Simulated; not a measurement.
# Optical response of TlBr

TlBr in the cubic space group Pm3̄m, a = 3.980 Å. The program computed the response with PBE and spin–orbit coupling, from independent transitions between the bands, on a mesh of 8 × 8 × 8 k-points, with Gaussian lines of 0.25 eV full width.

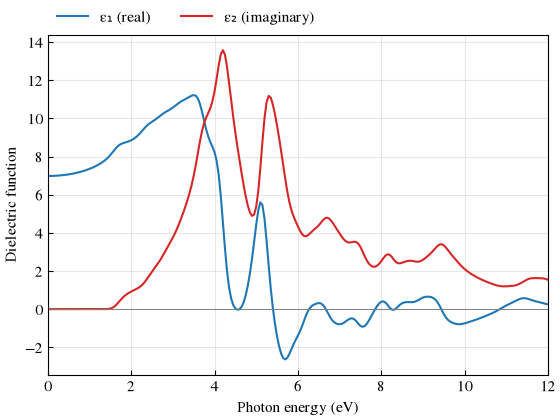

With the ions held still, the dielectric constant at zero frequency is 6.98; its root, 2.64, is the refractive index between the lattice vibrations and the gap. ε₂ is largest at 4.2 eV, where it reaches 13.6, with further clear peaks at 5.3, 6.7 and 9.4 eV. The smallest vertical gap on the mesh is 1.65 eV.

Weak waves in the curves can still stem from the k-mesh. The attraction between electron and hole is left out; it would move strength to lower energies. Local fields are left out too. The smallest gap of all, 1.24 eV on the mesh, is indirect; the weak absorption that sets in there needs phonons and is missing here. PBE as a rule gives too small gaps, so direct absorption probably starts at a higher energy in the real crystal.

Measured cost: 52 s on 4 threads of Arm Neoverse V1, shared host (SCF and optical response, PBE, spin-orbit, TlBr, 2 atoms, k-mesh 6×6×6, cutoff 420 eV, dense mesh 8×8×8).
